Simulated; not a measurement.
# ScAlZn: the cost of one run

Program: an electronic-structure code. Level of theory: DFT PBE, scalar-relativistic, plane waves, PAW. These are calculated values, not measurements.

1 further run of the same task is left out (set aside as unsound or not needed).

## Step 1: The system as given

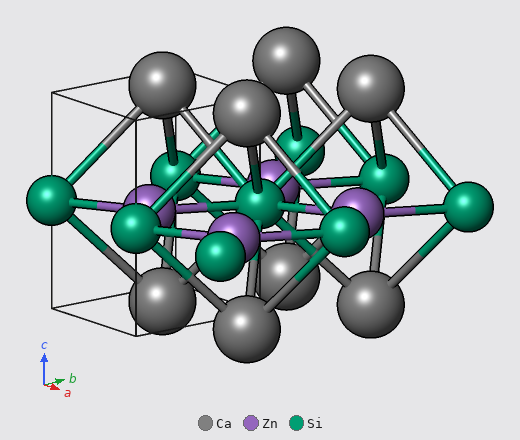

Start, viewed slightly off an axis; calcium grey, zinc purple, silicon teal. 2×2×1 cells are drawn. Atoms on the faces are drawn again on the opposite ones.

As a file:

```cif
data_structure
_symmetry_space_group_name_H-M 'P-6m2'
_symmetry_Int_Tables_number 187
_cell_length_a 4.1632
_cell_length_b 4.1632
_cell_length_c 4.3343
_cell_angle_alpha 90.000
_cell_angle_beta 90.000
_cell_angle_gamma 120.000
_cell_volume 65.06
loop_
_atom_site_label
_atom_site_type_symbol
_atom_site_symmetry_multiplicity
_atom_site_Wyckoff_symbol
_atom_site_fract_x
_atom_site_fract_y
_atom_site_fract_z
_atom_site_occupancy
Ca1 Ca 1 c 0.33333 0.66667 0.00000 1
Zn1 Zn 1 f 0.66667 0.33333 0.50000 1
Si1 Si 1 b 0.00000 0.00000 0.50000 1
```

It goes back to an entry of the Materials Project, which need not be the stable form.

This cell was relaxed beforehand with the same method: volume 21.69 Å³/atom, gap on the mesh none (metal).

## Step 2: Ca → Sc, Si → Al: the starting cell

ScAlZn starts from the relaxed positions of CaZnSi, with all lengths scaled by 1.007, a guess from tabulated radii.

## Step 3: Probe: one point at the start (ScAlZn)

Input file input.yaml:

```yaml
crystal:
  lattice:
    - [4.1906614237, 0.0, 0.0]
    - [-2.0953307118, 3.6292192515, 0.0]
    - [0.0, 0.0, 4.3629135879]
  atoms:
    - { symbol: Sc, position: [0.3333333333, 0.6666666667, 0.0] }
    - { symbol: Zn, position: [0.6666666667, 0.3333333333, 0.5] }
    - { symbol: Al, position: [0.0, 0.0, 0.5] }
basis:
  ecutwfc: 420
kpoints:
  mp_grid: { grid: [6, 6, 4] }
hamiltonian:
  xc: pbe
scf:
  occupations: { method: gaussian, width: 0.1 }
output:
  forces: true
  stress: true
  eigenvalues: true
```

Launch:

```
$ dft run input.yaml --threads 1 --pin off --max-ram 1331MiB --backend cpu --events-out ev --progress --plain --runs-dir out
```

Q: Estimate wall time and peak memory on 1 thread of an x86-64 CPU, shared host.

About 1.2 s, with a peak of 0.38 GiB.
